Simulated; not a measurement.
## Charge state +1 of Be_Ga in GaN (F-43m)

Aim: the structure, spin and electronic states of Be_Ga in GaN (F-43m) with charge +1. The model is a cell of 54 host atoms with 1 Ga taken out and 1 Be put in.

Calculated with an electronic-structure code; plane-wave PAW DFT, r2SCAN; relaxation and single points of a defect supercell at fixed charge in a uniform background.

**1. The starting structure**

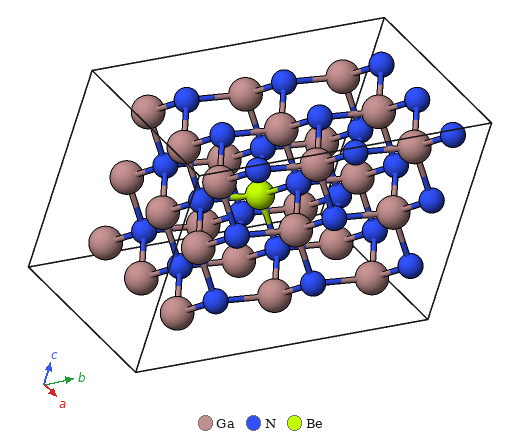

Start, viewed slightly off an axis; gallium pink, nitrogen blue, beryllium green.

The cell holds 54 atoms: 26 Ga, 27 N and 1 Be. Its edges and angles: a = 9.542 Å, b = 9.542 Å, c = 9.542 Å, α = 60.0°, β = 60.0°, γ = 60.0°. It derives from GaN (space group F-43m). Nearest the centre at fractional (0.333, 0.667, 0.667): Be35 at 0.00 Å, N30 at 1.95 Å, N18 at 1.95 Å, N34 at 1.95 Å, N36 at 1.95 Å, Ga33 at 3.18 Å, Ga17 at 3.18 Å, Ga29 at 3.18 Å. The cell carries charge +1.

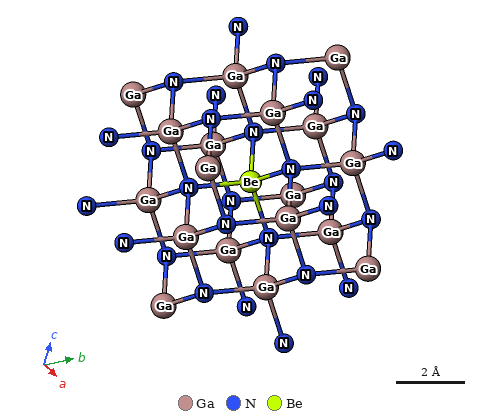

The atoms within 5 Å of the centre.

Coordinates:

```xyz
54
Lattice="0.0000 6.7473 6.7473 6.7473 0.0000 6.7473 6.7473 6.7473 0.0000" Properties=species:S:1:pos:R:3 pbc="T T T"
Ga    0.0000    0.0000    0.0000
N     1.1245    1.1245    1.1245
Ga    2.2491    2.2491    0.0000
N     3.3736    3.3736    1.1245
Ga    4.4982    4.4982    0.0000
N     5.6227    5.6227    1.1245
Ga    2.2491    0.0000    2.2491
N     3.3736    1.1245    3.3736
Ga    4.4982    2.2491    2.2491
N     5.6227    3.3736    3.3736
Ga    6.7473    4.4982    2.2491
N     7.8718    5.6227    3.3736
Ga    4.4982    0.0000    4.4982
N     5.6227    1.1245    5.6227
Ga    6.7473    2.2491    4.4982
N     7.8718    3.3736    5.6227
Ga    8.9964    4.4982    4.4982
N    10.1209    5.6227    5.6227
Ga    0.0000    2.2491    2.2491
N     1.1245    3.3736    3.3736
Ga    2.2491    4.4982    2.2491
N     3.3736    5.6227    3.3736
Ga    4.4982    6.7473    2.2491
N     5.6227    7.8718    3.3736
Ga    2.2491    2.2491    4.4982
N     3.3736    3.3736    5.6227
Ga    4.4982    4.4982    4.4982
N     5.6227    5.6227    5.6227
Ga    6.7473    6.7473    4.4982
N     7.8718    7.8718    5.6227
Ga    4.4982    2.2491    6.7473
N     5.6227    3.3736    7.8718
Ga    6.7473    4.4982    6.7473
N     7.8718    5.6227    7.8718
Be    8.9964    6.7473    6.7473
N    10.1209    7.8718    7.8718
Ga    0.0000    4.4982    4.4982
N     1.1245    5.6227    5.6227
Ga    2.2491    6.7473    4.4982
N     3.3736    7.8718    5.6227
Ga    4.4982    8.9964    4.4982
N     5.6227   10.1209    5.6227
Ga    2.2491    4.4982    6.7473
N     3.3736    5.6227    7.8718
Ga    4.4982    6.7473    6.7473
N     5.6227    7.8718    7.8718
Ga    6.7473    8.9964    6.7473
N     7.8718   10.1209    7.8718
Ga    4.4982    4.4982    8.9964
N     5.6227    5.6227   10.1209
Ga    6.7473    6.7473    8.9964
N     7.8718    7.8718   10.1209
Ga    8.9964    8.9964    8.9964
N    10.1209   10.1209   10.1209
```

Known beforehand: the electronic dielectric constant, 6.00, and the static one, 10.56, computed on the host (DFPT, PBEsol, on the r2SCAN cell), and a cell off the functional's own equilibrium shifts the ionic part.

The cell's shortest repeat is 9.5 Å.

The run is spin-polarised, with the moment locked to 2 μB.

**2. Geometry, r2SCAN**

Each atom starts 0.05 Å or so off its site in a random direction: a symmetric start keeps its symmetry, and would miss off-centre moves and Jahn–Teller distortions. Forces are taken on a 2×2×2 shifted mesh. The cell holds 1 electron fewer than the neutral one, with a uniform background that keeps it neutral on the whole. The moment is locked at 2 μB to get this spin state; other moments, where tried, are runs of their own.

qp1_M2.relax/input.yaml reads:

```yaml
crystal:
  lattice:
    - [0.0, 6.74729083, 6.74729083]
    - [6.74729083, 0.0, 6.74729083]
    - [6.74729083, 6.74729083, 0.0]
  atoms:
    - { symbol: Ga, position: [0.0, 0.0, 0.0] }
    - { symbol: "N", position: [0.08333333, 0.08333333, 0.08333333] }
    - { symbol: Ga, position: [0.0, 0.0, 0.33333333] }
    - { symbol: "N", position: [0.08333333, 0.08333333, 0.41666667] }
    - { symbol: Ga, position: [0.0, 0.0, 0.66666667] }
    - { symbol: "N", position: [0.08333333, 0.08333333, 0.75] }
    - { symbol: Ga, position: [0.0, 0.33333333, 0.0] }
    - { symbol: "N", position: [0.08333333, 0.41666667, 0.08333333] }
    - { symbol: Ga, position: [0.0, 0.33333333, 0.33333333] }
    - { symbol: "N", position: [0.08333333, 0.41666667, 0.41666667] }
    - { symbol: Ga, position: [0.0, 0.33333333, 0.66666667] }
    - { symbol: "N", position: [0.08333333, 0.41666667, 0.75] }
    - { symbol: Ga, position: [0.0, 0.66666667, 0.0] }
    - { symbol: "N", position: [0.08333333, 0.75, 0.08333333] }
    - { symbol: Ga, position: [0.0, 0.66666667, 0.33333333] }
    - { symbol: "N", position: [0.08333333, 0.75, 0.41666667] }
    - { symbol: Ga, position: [0.0, 0.66666667, 0.66666667] }
    - { symbol: "N", position: [0.08333333, 0.75, 0.75] }
    - { symbol: Ga, position: [0.33333333, 0.0, 0.0] }
    - { symbol: "N", position: [0.41666667, 0.08333333, 0.08333333] }
    - { symbol: Ga, position: [0.33333333, 0.0, 0.33333333] }
    - { symbol: "N", position: [0.41666667, 0.08333333, 0.41666667] }
    - { symbol: Ga, position: [0.33333333, 0.0, 0.66666667] }
    - { symbol: "N", position: [0.41666667, 0.08333333, 0.75] }
    - { symbol: Ga, position: [0.33333333, 0.33333333, 0.0] }
    - { symbol: "N", position: [0.41666667, 0.41666667, 0.08333333] }
    - { symbol: Ga, position: [0.33333333, 0.33333333, 0.33333333] }
    - { symbol: "N", position: [0.41666667, 0.41666667, 0.41666667] }
    - { symbol: Ga, position: [0.33333333, 0.33333333, 0.66666667] }
    - { symbol: "N", position: [0.41666667, 0.41666667, 0.75] }
    - { symbol: Ga, position: [0.33333333, 0.66666667, 0.0] }
    - { symbol: "N", position: [0.41666667, 0.75, 0.08333333] }
    - { symbol: Ga, position: [0.33333333, 0.66666667, 0.33333333] }
    - { symbol: "N", position: [0.41666667, 0.75, 0.41666667] }
    - { symbol: Be, position: [0.33333333, 0.66666667, 0.66666667] }
    - { symbol: "N", position: [0.41666667, 0.75, 0.75] }
    - { symbol: Ga, position: [0.66666667, 0.0, 0.0] }
    - { symbol: "N", position: [0.75, 0.08333333, 0.08333333] }
    - { symbol: Ga, position: [0.66666667, 0.0, 0.33333333] }
    - { symbol: "N", position: [0.75, 0.08333333, 0.41666667] }
    - { symbol: Ga, position: [0.66666667, 0.0, 0.66666667] }
    - { symbol: "N", position: [0.75, 0.08333333, 0.75] }
    - { symbol: Ga, position: [0.66666667, 0.33333333, 0.0] }
    - { symbol: "N", position: [0.75, 0.41666667, 0.08333333] }
    - { symbol: Ga, position: [0.66666667, 0.33333333, 0.33333333] }
    - { symbol: "N", position: [0.75, 0.41666667, 0.41666667] }
    - { symbol: Ga, position: [0.66666667, 0.33333333, 0.66666667] }
    - { symbol: "N", position: [0.75, 0.41666667, 0.75] }
    - { symbol: Ga, position: [0.66666667, 0.66666667, 0.0] }
    - { symbol: "N", position: [0.75, 0.75, 0.08333333] }
    - { symbol: Ga, position: [0.66666667, 0.66666667, 0.33333333] }
    - { symbol: "N", position: [0.75, 0.75, 0.41666667] }
    - { symbol: Ga, position: [0.66666667, 0.66666667, 0.66666667] }
    - { symbol: "N", position: [0.75, 0.75, 0.75] }
  host:
    repeats: [3, 3, 3]
    atoms:
      - { symbol: Ga, position: [0.0, 0.0, 0.0] }
      - { symbol: "N", position: [0.25, 0.25, 0.25] }
total_charge: 1
basis:
  ecutwfc: 500
  xc_grid: 2
hamiltonian:
  xc: r2scan
  pseudopotentials: { kind: paw, paw: { folder: soft_1 } }
kpoints:
  mp_grid: { grid: [2, 2, 2], shift: [0.5, 0.5, 0.5] }
magnetization:
  spin_polarized: true
  initial_magnetization: 2
  spin_locking: { lock_magnetization: hard }
scf:
  occupations: { method: fixed }
  max_iter: 100
output:
  forces: true
  charged_corrections:
    epsilon: 6.0
    static_epsilon: 10.56
    defect_position: [0.333333, 0.666667, 0.666667]
relax:
  f_tol: 0.02
  max_steps: 80
  random_displacement: { amplitude: 0.05, seed: 3729 }
checkpoint:
  write: "../qp1_M2.relax.run"
  compress: false
  write_wavefunctions: true
  write_every: 100000
```

Started as:

```console
$ dft run input.yaml --threads 4 --pin off --max-ram 15073MiB --backend cpu --events-out ev --progress --plain --runs-dir out
```

Numbers of over 12 decimals in the logs are rounded to 6 here.

What it wrote:

```text
[... repeated set-up lines and file paths are left out, and long positions are rounded to six places ...]
Warning: This run holds its total moment fixed (magnetization.spin_locking.lock_magnetization: hard) and mixes its density by anderson or broyden (scf.mixing.algorithm, typed or taken by auto). [...]
Engine: dft, aarch64-unknown-linux-gnu
Pseudopotentials: kind: paw
Pseudopotential: Ga, paw, valence charge 13, recommended cutoff 500 eV (meta_gga), soft_1/Ga.paw
Pseudopotential: N, paw, valence charge 5, recommended cutoff 500 eV (meta_gga), soft_1/N.paw
Pseudopotential: Be, paw, valence charge 2, recommended cutoff 500 eV (meta_gga), soft_1/Be.paw
Functional definition: r2SCAN
  parameter k0 = 0.174
  parameter k1 = 0.065
  parameter a1 = 4.9479
  exchange = r2scan_x(k0 = k0, k1 = k1, a1 = a1)
  correlation = r2scan_c
Crystal: 54 atoms, lattice volume = 614.353 Å³
Basis set: ecut = 500 eV, 15593 PW (Γ), exchange–correlation on 144×144×144 points (8 copies of the dense FFT grid, shifted against one another)
Bands: 292, of which v1, the nominal top of the filled ones, is band 237 counted from 1 (236 counted from 0)
Symmetry: 1 space group operations
k-points: 4 of 8 (time reversal used)
Non-local potential: Ga, projectors of the file, l = 0: 2, l = 1: 2, l = 2: 3, l = 3: 1
Non-local potential: N, projectors of the file, l = 0: 2, l = 1: 2, l = 2: 1
Non-local potential: Be, projectors of the file, l = 0: 2, l = 1: 2, l = 2: 1
PAW form: soft (Blöchl's): semilocal exchange-correlation on the pseudo side does not see the compensation charge
PAW frozen core: Ga, regenerated for the run's functional (the file was generated under x = pbe(κ = 0.804, μ = 0.219515), c = pbe(β = 0.066725))
PAW frozen core: N, regenerated for the run's functional (the file was generated under x = pbe(κ = 0.804, μ = 0.219515), c = pbe(β = 0.066725))
PAW frozen core: Be, regenerated for the run's functional (the file was generated under x = pbe(κ = 0.804, μ = 0.219515), c = pbe(β = 0.066725))
PAW one-centre angular grid: Ga, 590 points (default); XC on 160 Gauss nodes
PAW one-centre angular grid: N, 302 points (default); XC on 160 Gauss nodes
PAW one-centre angular grid: Be, 302 points (default); XC on 224 Gauss nodes
Initial density: superposition of atomic densities (chi_scale 0.1, normalization cell, long waves kept (reshape's long-wave potential 0.13 eV rms))
Starting moments: Σ|m| = 2 μB on 54 of 54 sites
Initial wavefunctions: pseudopotential atomic-orbital guess
Functional: x = r2scan, c = r2scan; τ floored in thin density (d = 2e-4 eV/Å³)
SCF iter   1: F=—  HF=-109085.167235 eV  |F-HF|=—  |Δ(HF+E_count)|=         —  Δρ=6.12e-2 (↑5.89e-2 ↓6.12e-2)  dr2=6.68e1  dr2_τ=1.80e0  dr2_m=2.06e-1  M=2.000 μB ∫|m|=2.065 μB  β_m=1.20  ethr=3.10e-3  ⟨swp⟩=4.0  Hψ=6182  notcnv=0  defer=394
preconditioner: auto → Resta (q_TF=auto, 2.613 Å⁻¹)  ε∞=4.3  [insulator: Δε(μ)=0.021 eV  Ē_g=17.859 eV  n_scr=168 (ndim 8)  ℏωp=32.6 eV  f_vac=0.000  ε∞_Penn≈4.3]
spin=Collinear: Resta preconditioning applied to the charge; magnetization (m = ρ↑ − ρ↓) channel mixes plain (no charge-response kernel on spin).
SCF iter   2: F=—  HF=-109073.479774 eV  |F-HF|=—  |Δ(HF+E_count)|=    1.17e1  Δρ=3.87e-2 (↑3.87e-2 ↓3.73e-2)  dr2=2.40e1  dr2_τ=9.62e-2  dr2_m=1.23e-2  M=2.000 μB ∫|m|=2.334 μB  β_m=1.20  ethr=3.10e-3  ⟨swp⟩=2.1  Hψ=4430  notcnv=0  defer=416  κ⁻¹=1.0e0(r=1)
SCF iter   3: F=—  HF=-109071.253589 eV  |F-HF|=—  |Δ(HF+E_count)|=    2.23e0  Δρ=1.79e-2 (↑1.65e-2 ↓1.79e-2)  dr2=4.21e0  dr2_τ=2.40e-2  dr2_m=1.74e-2  M=2.000 μB ∫|m|=2.486 μB  β_m=1.20  ethr=3.10e-3  ⟨swp⟩=2.0  Hψ=3837  notcnv=0  defer=415  κ⁻¹=8.1e-2(r=2)
SCF iter   4: F=—  HF=-109071.042090 eV  |F-HF|=—  |Δ(HF+E_count)|=   2.11e-1  Δρ=9.67e-3 (↑9.67e-3 ↓9.24e-3)  dr2=1.27e0  dr2_τ=1.40e-2  dr2_m=5.06e-3  M=2.000 μB ∫|m|=2.448 μB  β_m=1.20  ethr=8.88e-4  ⟨swp⟩=2.0  Hψ=2880  notcnv=0  defer=422  κ⁻¹=2.5e-2(r=3)
SCF iter   5: F=—  HF=-109070.975503 eV  |F-HF|=—  |Δ(HF+E_count)|=   6.66e-2  Δρ=4.02e-3 (↑3.80e-3 ↓4.02e-3)  dr2=2.86e-1  dr2_τ=3.10e-3  dr2_m=3.27e-3  M=2.000 μB ∫|m|=2.412 μB  β_m=1.20  ethr=2.69e-4  ⟨swp⟩=2.0  Hψ=2342  notcnv=0  defer=419  κ⁻¹=4.4e-3(r=4)
SCF iter   6: F=—  HF=-109071.003682 eV  |F-HF|=—  |Δ(HF+E_count)|=   2.82e-2  Δρ=2.30e-3 (↑1.81e-3 ↓2.30e-3)  dr2=6.21e-2  dr2_τ=7.09e-4  dr2_m=1.26e-3  M=2.000 μB ∫|m|=2.396 μB  β_m=1.20  ethr=6.03e-5  ⟨swp⟩=2.5  Hψ=3888  notcnv=0  defer=424  κ⁻¹=1.2e-3(r=5)
SCF iter   7: F=—  HF=-109071.024049 eV  |F-HF|=—  |Δ(HF+E_count)|=   2.04e-2  Δρ=1.60e-3 (↑1.60e-3 ↓1.43e-3)  dr2=2.53e-2  dr2_τ=1.50e-4  dr2_m=1.26e-4  M=2.000 μB ∫|m|=2.409 μB  β_m=1.20  ethr=1.31e-5  ⟨swp⟩=2.5  Hψ=3657  notcnv=0  defer=424  κ⁻¹=3.5e-4(r=6)
SCF iter   8: F=—  HF=-109071.036605 eV  |F-HF|=—  |Δ(HF+E_count)|=   1.26e-2  Δρ=9.03e-4 (↑8.05e-4 ↓9.03e-4)  dr2=8.29e-3  dr2_τ=4.92e-5  dr2_m=1.36e-4  M=2.000 μB ∫|m|=2.417 μB  β_m=1.20  ethr=5.35e-6  ⟨swp⟩=3.0  Hψ=3775  notcnv=0  defer=424  κ⁻¹=8.4e-5(r=7)
SCF iter   9: F=—  HF=-109071.039280 eV  |F-HF|=—  |Δ(HF+E_count)|=   2.67e-3  Δρ=3.47e-4 (↑3.47e-4 ↓3.35e-4)  dr2=1.62e-3  dr2_τ=1.65e-5  dr2_m=4.45e-5  M=2.000 μB ∫|m|=2.415 μB  β_m=1.20  ethr=1.75e-6  ⟨swp⟩=2.0  Hψ=3903  notcnv=0  defer=424  κ⁻¹=3.7e-5(r=8)
[...]
relax step   5: F+E_penalty+E_count = -109072.80903408 eV  Δ(F+E_penalty+E_count) = -1.715e-4 eV  max|allowed force component| = 2.109e-2 eV/Å  Δτ_max = 0.0019 Å  (7 SCF iters, accepted)
[...]
relax step   6: F+E_penalty+E_count = -109072.80910626 eV  Δ(F+E_penalty+E_count) = -7.219e-5 eV  max|allowed force component| = 6.827e-3 eV/Å  Δτ_max = 0.0026 Å  (7 SCF iters, accepted)
NSCF: frozen V_eff on 4 k-points
the band table was solved once a step of the walk had ended and its energy, with any forces and stress, was formed, with the checks that follow a solve (9070 applications of the Hamiltonian). They found nothing against the state; [...]
iter 1 solved again at ethr=2.95e-12 eV; its pass at ethr=3.10e-3 eV (dr2=1.40e-8 eV) is discarded
SCF iter   1: F=—  HF=-109072.809106 eV  |F-HF|=—  |Δ(HF+E_count)|=         —  Δρ=9.67e-7 (↑9.63e-7 ↓9.67e-7)  dr2=1.40e-8  dr2_τ=1.64e-10  dr2_m=3.14e-10  M=2.000 μB ∫|m|=2.420 μB  β_m=1.20  ethr=2.95e-12  ⟨swp⟩=2.0  Hψ=8365  notcnv=0
SCF iter   2: F=-109072.809106 eV  HF=-109072.809106 eV  |F-HF|=1.51e-9  |Δ(HF+E_count)|=   1.25e-9  Δρ=6.97e-7 (↑6.70e-7 ↓6.97e-7)  dr2=7.15e-9  dr2_τ=5.37e-11  dr2_m=1.70e-11  M=2.000 μB ∫|m|=2.420 μB  ethr=2.95e-12  ⟨swp⟩=2.0  Hψ=4264  notcnv=0
SCF 7 converged in 2 iterations: F = -109072.809106 eV  dr2 = 7.15e-9
NSCF: frozen V_eff on 4 k-points
the band table was solved once a step of the walk had ended and its energy, with any forces and stress, was formed, with the checks that follow a solve (7044 applications of the Hamiltonian). They found nothing against the state; [...]
SCF converged after 2 iterations
Stability not checked: this state was not tested for a lower state beside it, because the mixer in use, unlike msr1, does not test its closes by its own steps (another_mixer; see scf.mixing.algorithm and scf.lower_state_search)
Magnetization: 2.0000 μB (238.0000 up, 236.0000 down)
Absolute magnetization: 2.4215 μB (∫|ρ↑−ρ↓|, with the PAW one-centre terms)
Spin contamination: 0.0037 ħ² per cell (⟨S²⟩ above its minimum at these occupations)
Per-site moments (μB) at R_I (Å): [(0.00151896, 0.803074), (0.042451, 0.803694), (0.00157408, 0.802862), [... 51 left out ...]
Free energy (F): -109072.809106 eV
Harris-Foulkes:  -109072.809106 eV  (|F-HF|=1.51e-9)
Internal energy: -109072.809106 eV  (E = F + TS)
E sigma→0 (E₀):  -109072.809106 eV
Fermi energy:    8.949013 (↑ 9.019208, ↓ 8.755235) eV
--- Per-component energies (eV) ---
  E_band       = -510.285792
  E_kinetic    = 6367.984763
  E_local      = -37742.919103  (includes V_loc(G=0)·N_el)
  E_nonlocal   = -1343.673525
  E_hartree    = 23747.212497
  E_xc         = -3073.963190
  E_vxc        = -3723.339908  (∫ρ·V_xc dr)
  E_paw        = -55859.333725  (= ΣΔE_a)
  E_vpaw       = -11766.450424  (= ΣTr[D̂ρ^β])
  E_aug_tail   = 0.000423  (compensation charges beyond the density's cutoff)
  E_vtau       = 203.686744  (kinetic-family band-sum trace: ∫τ·v_τ [+ j·A + Jᵃ·Aᵃ] dr)
  E_ewald      = -41150.327271
  E_core_change = -17.789976  (= ΣΔE_core)
  E_smearing   = -0.000000  (= −TS)
  E_closure    = -0.000000  (closes the sum)
  E_deformation_potential = 17.819670  (in the stress; not in F)
  Σ components = -109072.809106   (vs F -109072.809106, Δ=0.00e0)
--- Forces (eV/Å), atoms counted from 1 ---
  atom   1  Ga     0.00116522     0.00018551     0.00025481
  atom   2  N     -0.00071253    -0.00076179     0.00005441
  [... 14 atoms left out ...]
  atom  17  Ga    -0.00038027    -0.00077267    -0.00092707
  atom  18  N      0.00064746     0.00211018     0.00122388
  [... 6 atoms left out ...]
  atom  25  Ga     0.00053168    -0.00044557     0.00000243
  [... 3 atoms left out ...]
  atom  29  Ga    -0.00037736    -0.00011595    -0.00112451
  atom  30  N      0.00251372    -0.00168904     0.00304559
  [... 2 atoms left out ...]
  atom  33  Ga     0.00083930    -0.00019386    -0.00070372
  atom  34  N      0.00013525    -0.00064561     0.00158895
  atom  35  Be    -0.00417449    -0.00182424    -0.00685109
  atom  36  N      0.00386356     0.00523237     0.00487146
  [... 10 atoms left out ...]
  atom  47  Ga     0.00116181     0.00096978     0.00132274
  [... 7 atoms left out ...]
  max |Σ_I F_I| component: 1.78e-3 eV/Å
--- Charged-cell corrections in eV (Makov–Payne, q = +1.000 e, ε = 10.560) ---
  F (periodic)     = -109072.809106  (uncorrected; the corrections below are reported, never added to it)
  E_corr1          = +0.231646  (monopole, q²α_M/2εL)
  F Makov-Payne    = -109072.577460  (F + E_corr1; no measured alignment; for a localised charge, not one spread in a band: unchecked)
  no potential alignment in this run, which stands beside a crystal: run the host's input off dft write-host-input, and read the two finished runs by dft place-levels (neither reads a slab, a wire or a sheet, whose cell leaves a vacuum)
--- Band table (eV; the first three rows and the last of 8) ---
  k-point 0 ↑: bands = ["-7.5289", "-7.0643", "-6.8830", "-6.8830", [... 284 left out ...] "18.5400", "18.7261", "19.3852", "19.8404"]
  k-point 1 ↑: bands = ["-7.3505", "-7.1877", "-7.0466", "-6.9514", [... 284 left out ...] "18.2902", "18.8388", "19.0286", "19.1550"]
  [... further k-points left out ...]
--- Relaxed structure (6 steps of the walk, 6 accepted, 0 SCFs on fresh bases) ---
  F+E_penalty+E_count = -109072.80910626 eV   max|allowed force component| = 6.827e-3 eV/Å
  atoms:
    - { symbol: Ga, position: [0.000205, 0.000187, -0.000620] }
    - { symbol: N, position: [0.083408, 0.083614, 0.082824] }
    [... 14 atoms left out ...]
    - { symbol: Ga, position: [0.004090, 0.667428, 0.666619] }
    - { symbol: N, position: [0.097622, 0.745602, 0.744782] }
    [... 6 atoms left out ...]
    - { symbol: Ga, position: [0.333915, 0.337493, -0.005444] }
    [... 3 atoms left out ...]
    - { symbol: Ga, position: [0.333977, 0.337540, 0.666616] }
    - { symbol: N, position: [0.412155, 0.431051, 0.744793] }
    [... 2 atoms left out ...]
    - { symbol: Ga, position: [0.333984, 0.667425, 0.336718] }
    - { symbol: N, position: [0.412146, 0.745593, 0.430273] }
    - { symbol: Be, position: [0.333250, 0.666757, 0.665793] }
    - { symbol: N, position: [0.412208, 0.745673, 0.744853] }
    [... 10 atoms left out ...]
    - { symbol: Ga, position: [0.661912, 0.337486, 0.666553] }
    [... 7 atoms left out ...]
```

Wall time 12 min (4 threads of Arm Neoverse V2, shared host); peak memory 6 GiB.

(Part 1 of 2 ends here.)

[Logs are printed without paths, hosts, clocks, repeated set-up lines and the standing remarks that a program may print on its own settings, such as how far it seeks lower states.]

[Hosts, paths, dates, database ids (printed as entryN), source tags and the programs' standing remarks are cut or masked in the printed files.]

[A defect's name tells the site on which it was built; relaxed atoms can leave that site.]

[For some hosts the program warned that the k-mesh of the response run may be too coarse for force constants and the static dielectric constant; such warnings are not shown here.]
